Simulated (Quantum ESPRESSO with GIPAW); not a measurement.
# Reading a static ¹⁹F powder pattern: Rb₂KInF₆

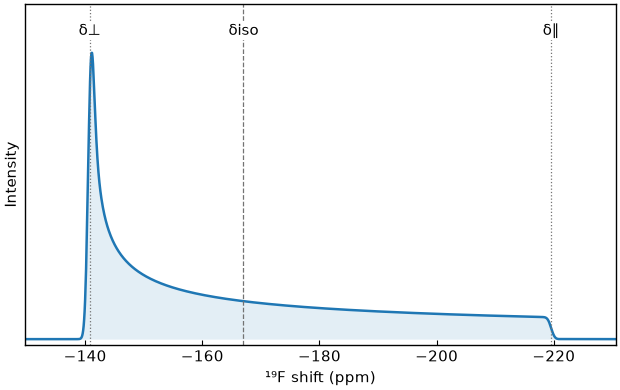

Rb₂KInF₆ (space group Fm3̄m, No. 225). GIPAW with PBEsol, as programmed for Quantum ESPRESSO, gave the shielding tensors, after the atoms had been relaxed in the given cell. A straight line, fitted to 14 measured shifts of other solids with a scatter of 7.1 ppm, turns shielding into shift; the zero is CFCl₃. The plot shows what the F site would give in a powder that doesn't spin, from the shielding tensor alone; couplings to other nuclei are left out, and 1.1 ppm of broadening is added. The tensor is scaled by the slope of the line, as the shift is.

Each F atom has one In, one K and four Rb at 2.08 to 3.22 Å. Two of the three principal shifts coincide, so the pattern has one high edge at δ⊥ = −140.8 ppm, where the field lies across the unique axis, and runs out at δ∥ = −219.6 ppm, where it lies along it. Far more crystallites have the axis across the field than along it, which is why the edge at δ⊥ is the high one. The span is 78.8 ppm. Fast spinning at the magic angle would gather all this into one line at the mean, −167.0 ppm. No spin–orbit coupling is included, which matters for In and for light atoms bound to it.

Values given without a source come from calculations.

Wall times in the study that this comes from, which may hold more runs than are used here (PBEsol, KRb2InF6, 10 atoms, k-mesh 4×4×4, cutoff 55 Ry), all on 4 MPI ranks of Arm Neoverse V2, shared host:

| program | run | wall time |
| --- | --- | --- |
| Quantum ESPRESSO's pw.x | SCF | 37 s |
| Quantum ESPRESSO's gipaw.x | NMR shieldings | 6.1 min |

Each time is that of one step. Some steps read the files of earlier runs, which need not all be listed here.

[This study's Quantum ESPRESSO runs used a patched development version (8.0dev).]
